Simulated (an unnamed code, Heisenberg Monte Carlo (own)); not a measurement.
**From J_ij to an ordering temperature, by hand: EuCd2P2**

Task: from a short table of exchange couplings for EuCd2P2, derive the molecular field and what follows from it.

Program: the unnamed code. Level of theory: LDA with U = 6 eV on Eu f; plane-wave spin-polarised DFT, collinear, default PAW files, exchange couplings from one run's states. Results are calculated unless marked as measured.

In doubt: couplings from runs with rigid moments are approximate, which bears on exchange couplings and what follows from them.

## (1) The starting structure

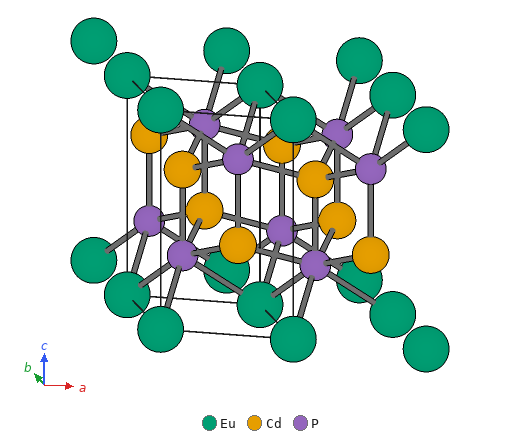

The cell as given, slightly off an axis (europium teal, cadmium orange, phosphorus purple). 2×2×1 cells are drawn. Bonds to atoms that aren't drawn are left out. Some periodic images of atoms are drawn too.

As a file:

```cif
data_structure
_symmetry_space_group_name_H-M 'P 1'
_symmetry_Int_Tables_number 1
_cell_length_a 4.3397
_cell_length_b 4.3397
_cell_length_c 7.1326
_cell_angle_alpha 90.000
_cell_angle_beta 90.000
_cell_angle_gamma 120.000
_cell_volume 116.33
loop_
_atom_site_label
_atom_site_type_symbol
_atom_site_fract_x
_atom_site_fract_y
_atom_site_fract_z
_atom_site_occupancy
Eu1 Eu 0.00000 0.00000 0.00000 1
Cd2 Cd 0.66667 0.33333 0.36159 1
Cd3 Cd 0.33333 0.66667 0.63841 1
P4 P 0.66667 0.33333 0.75297 1
P5 P 0.33333 0.66667 0.24703 1
```

## (2) What the run gave

Input file input.yaml:

```yaml
crystal:
  lattice:
    - [4.3397285508, 0.0, 0.0]
    - [-2.1698642754, 3.7583151705, 0.0]
    - [0.0, 0.0, 7.13261692]
  atoms:
    - { symbol: Eu, position: [0.0, 0.0, 0.0], spin: 6.9 }
    - { symbol: Cd, position: [0.66666667, 0.33333333, 0.36159118] }
    - { symbol: Cd, position: [0.33333333, 0.66666667, 0.63840882] }
    - { symbol: P, position: [0.66666667, 0.33333333, 0.75297234] }
    - { symbol: P, position: [0.33333333, 0.66666667, 0.24702766] }
magnetization:
  spin_polarized: true
kpoints:
  mp_grid: { grid: [10, 10, 6] }
  band_path:
    path:
      - [0.0, 0.0, 0.0]
      - [0.5, 0.0, 0.0]
      - [0.3333333333, 0.3333333333, 0.0]
      - [0.0, 0.0, 0.0]
      - [0.0, 0.0, 0.5]
      - [0.5, 0.0, 0.5]
      - [0.3333333333, 0.3333333333, 0.5]
    npoints: 11
hamiltonian:
  xc: lda
  hubbard:
    sites: [{ species: Eu, l: f, u_eff: 6.0 }]
    projectors: ortho-atomic
scf:
  occupations: { method: fermi_dirac, width: 0.1 }
  lower_state_search: "off"
output:
  write_bands: true
  eigenstates:
    nscf_kmesh: { grid: [10, 10, 6] }
    top_band: c102
    exchange_couplings: { magnetic: [{ species: Eu }] }
checkpoint:
  read: ground.run
```

The run is started by

```sh
$ dft run input.yaml --threads 4 --pin off --max-ram 8192MiB --backend cpu --events-out ev --progress --plain --runs-dir out
```

Numbers of over 12 decimals in the logs are rounded to 6 here.

Output:

```text
[...]
k-point 1 ↑: bands = [... 30 lower, 8.8882, 8.9626, 8.9895, 8.9895, 9.9359, 10.4780, 10.4780, 11.0918, ... 7 higher]
  k-point 2 ↑: bands = [... 30 lower, 8.8891, 8.9627, 9.1532, 9.1532, 9.2792, 10.2191, 10.2191, 11.0097, ... 7 higher]
  k-point 71 ↓: bands = [... 30 lower, 12.5461, 12.7145, 14.1266, 14.3213, 14.5739, 14.6471, 15.8105, 16.5144, ... 7 higher]
Occupation matrices written to <dir>
[key lines of the parts left out:]
SCF converged after 3 iterations
Magnetization: 6.9987 μB (36.9994 up, 30.0006 down)
Free energy (F): -26256.140045 eV
Fermi energy:    10.780842 eV
```

The job ended after 12 min (4 threads of Arm Neoverse V1, shared host; peak memory 4.6 GiB).

This run about the ferromagnetic state, at constrained moments, gave the couplings below. The convention is E = −Σ J_ij e_i·e_j over ordered pairs of unit vectors, so every pair counts twice and J > 0 favours parallel moments. The Eu atoms that carry the moments see the same couplings, so one of them stands for all; s is +1 for neighbours whose moment is parallel in this state and −1 for opposed ones.

```csv
distance (Å),neighbours z,s,J (meV)
4.34,6,+1,0.382
7.13,2,+1,0.0299
7.52,6,+1,-0.00539
8.35,12,+1,0.0124
8.68,6,+1,0.012
10.36,6,+1,0.00185
10.36,6,+1,-0.0283
```

Shells beyond 10.36 Å are left out: from this cut on the running sum stays, over the next shells, within 2.5 % of the sum out to 11.2 Å, so closeness to the program's value is partly built in; the exercise shows the formula.

## (3) The molecular field

Replace the neighbours of one spin by their thermal mean, ⟨e_j⟩ = s_j m ẑ. Since each pair enters the energy twice, the spin feels E = −h e_z with h = 2 J₀ m and J₀ = Σ z s J. A classical unit vector in this field has m = L(h/k_BT), and the Langevin function starts as L(x) ≈ x/3. A solution with m ≠ 0 first appears where 2 J₀/(3 k_BT) = 1.

| distance (Å) | z × s × J | term (meV) | running J₀ (meV) | 2 J₀/3k_B (K) |
| --- | --- | --- | --- | --- |
| 4.34 | 6 × (+1) × (0.382) | 2.29 | 2.29 | 17.7 |
| 7.13 | 2 × (+1) × (0.0299) | 0.0598 | 2.35 | 18.2 |
| 7.52 | 6 × (+1) × (-0.00539) | -0.0323 | 2.32 | 17.9 |
| 8.35 | 12 × (+1) × (0.0124) | 0.149 | 2.47 | 19.1 |
| 8.68 | 6 × (+1) × (0.012) | 0.0720 | 2.54 | 19.7 |
| 10.36 | 6 × (+1) × (0.00185) | 0.0111 | 2.55 | 19.7 |
| 10.36 | 6 × (+1) × (-0.0283) | -0.170 | 2.38 | 18.4 |

With k_B = 0.08617 meV/K: T = 2 × 2.382 / (3 × 0.08617) = 18.4 K. The program, summing all shells, gives 19.0 K.

## (4) A magnon energy

A small precession e_i ∝ exp(iq·R_i) about the ferromagnet obeys ħω(q) = (2g/μ)[J(0) − J(q)], without damping, with g = 2, μ = 6.996 the moment in Bohr magnetons that a rotation carries, and J(q) = Σ J cos(q·R). At the point K, q = (0.333, 0.333, 0.000) in fractions of the reciprocal vectors:

| distance (Å) | z | Σ cos(q·R) | (z − Σ cos) × J (meV) |
| --- | --- | --- | --- |
| 4.34 | 6 | -3.00 | 3.44 |
| 7.13 | 2 | 2.00 | 0 |
| 7.52 | 6 | 6.00 | -4.3e-9 |
| 8.35 | 12 | -6.00 | 0.223 |
| 8.68 | 6 | -3.00 | 0.108 |
| 10.36 | 6 | 6.00 | 1.5e-9 |
| 10.36 | 6 | 6.00 | -2.2e-8 |

The sum is 3.77 meV, so ħω = 4 × 3.769 / 6.996 = 2.15 meV. The program's branch has 2.21 meV there.

## (5) Energies of other orders

The energy of a collinear order is −Σ z s J a spin, with the signs s of that order. Summed by program over every pair out to 11.2 Å, against the free energies of self-consistent runs at a smearing of 0.1 eV (meV a magnetic atom, above «ferro +»; q in fractions of the reciprocal vectors of the smallest cell):

| typed order | from the couplings | self-consistent | largest moment (μB) |
| --- | --- | --- | --- |
| antiferro q=(0,1/2,0) +− | 3.00 | 2.93 | 6.88 |

## (6) What came out

```
J₀ from the table                       : 2.38 meV
mean-field temperature by hand          : 18.4 K
mean-field temperature of the program   : 19.0 K
magnon at K, by hand and by the program : 2.15 and 2.21 meV
```

What this shows: The table gives J₀ = 2.38 meV and a mean-field temperature of 18.4 K, 2.9 % from the program's value. Summed by distance, the neighbours at 4.34 Å support the order most, with 2.29 meV. The negative terms, 2 of 7, work against the order and lower J₀ by 0.202 meV together. The couplings miss the energies of the other orders by up to 2 %; leaving out the last 1 Å of pairs moves the sums by up to 0.211 meV. Fluctuations lower the estimate: 11.2 K by Tyablikov, 11.3 K by Monte Carlo (own code), smoothed heat-capacity peak and 9.50 K by its susceptibility peak, against 19.0 K in mean field. The measured 11.5 K (Neel temperature; “Optical properties and carrier localization in the layered phosphide EuCd2P2” (2022, arxiv:2209.10606)) is not set against the computed temperatures: the state computed is of another kind than the measured one, or its couplings lead away from it.

**Limits.** In sibling runs with other settings (the kind of rotation, doping and strain; 1 of 6 at rigid moments) the mean-field temperature, where this order stays the lowest by its couplings, runs from 14.1 to 25.8 K; it is not, or not firmly, in 3 (-0.4 electrons a cell, +0.4 electrons a cell and -0.2 electrons a cell). This exercise is set only for crystals whose listed pairs give the program's mean-field value within 4 %, so that agreement is no test of the method. Temperatures are for classical spins of fixed length. Couplings of f moments are uncertain: rigid ones can be several times the constrained ones, and both can miss. The cell is a computed entry of a database, at its computed volume; whether it is the phase that this substance takes at low temperature was not checked, so the results belong to this structure alone. The program's own search for lower states was off in the run that this rests on. The 4f shell is half filled, so it carries no orbital moment to first order.

[Logs and program files are shortened in this print: banners, set-up blocks, solver, clock and traceback lines can be left out without a mark of their own.]

[Logs are printed without paths, hosts, clocks, repeated set-up lines and the standing remarks that a program may print on its own settings, such as how far it seeks lower states.]

[Hosts, paths, dates, database ids (printed as entryN), source tags and the programs' standing remarks are cut or masked in the printed files.]

[Where a cell is said to come from a database of computed structures, the database is the Materials Project.]
